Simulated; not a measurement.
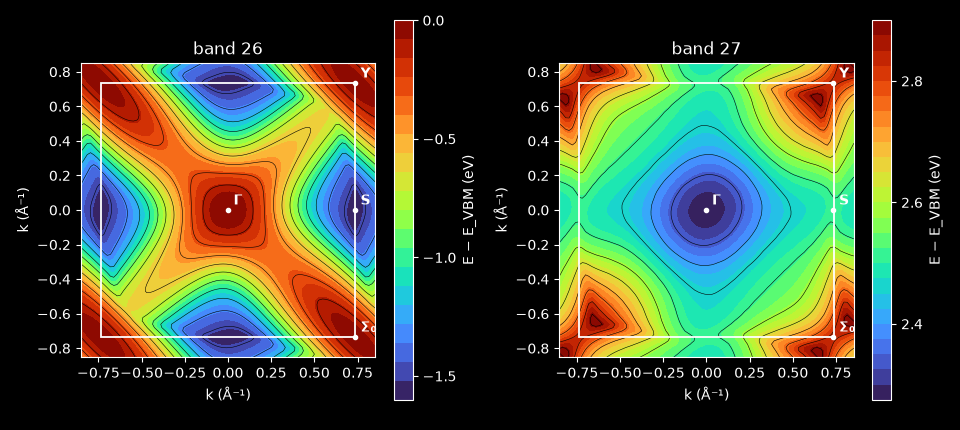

Two bands of one free-standing AuCl layer cut from the bulk crystal (space group of the slab cell Cmme) over the plane of the sheet: the highest mostly filled and the lowest mostly empty one.

These are results of an electronic-structure code, DFT PBE, scalar-relativistic, plane waves, PAW; levels and slopes on a dense k mesh at the converged density, not measurements. No spin polarisation. Mesh 44×44×1, interpolated with the band slopes. Unrelaxed database geometry. The cell comes from a database of computed structures, not from a measurement.

Question: Give both levels and their distance at the named points.

Answer:
```json
{"point": "Γ", "lower band (eV)": "0.00", "upper band (eV)": "2.28", "distance (eV)": "2.28"}
{"point": "Y", "lower band (eV)": "−0.03", "upper band (eV)": "2.83", "distance (eV)": "2.86"}
{"point": "S", "lower band (eV)": "−1.59", "upper band (eV)": "2.52", "distance (eV)": "4.11"}
{"point": "Σ₀", "lower band (eV)": "−0.03", "upper band (eV)": "2.83", "distance (eV)": "2.86"}
```

Question: Where are the band edges of the whole zone?

Answer: The valence band has one maximum at Γ, principal masses 0.49 and 0.53 mₑ; the conduction band has one minimum at Γ, principal masses 2.15 and 2.69 mₑ. The gap is direct, 2.28 eV at this level of theory (semilocal functionals give gaps that are too small, and can reorder valleys that lie close). Another valley lies within 0.05 eV of an edge, so the kind of gap can change with the cell or the functional.

Spin-orbit coupling, left out here, can change the gap, its kind, the place of the band edges and the masses, since the compound holds Au.

Cost: the run behind this (4 atoms in its input) needed 3.5 min (wall time) on one thread of Arm Neoverse V2, with a peak memory of 2.3 GiB. Launch command: `dft run input.yaml --threads 1 --pin off --max-ram 3072MiB --backend cpu --events-out ev --progress --plain --runs-dir out`. The host was shared, so the time is rough. The program was a development build.
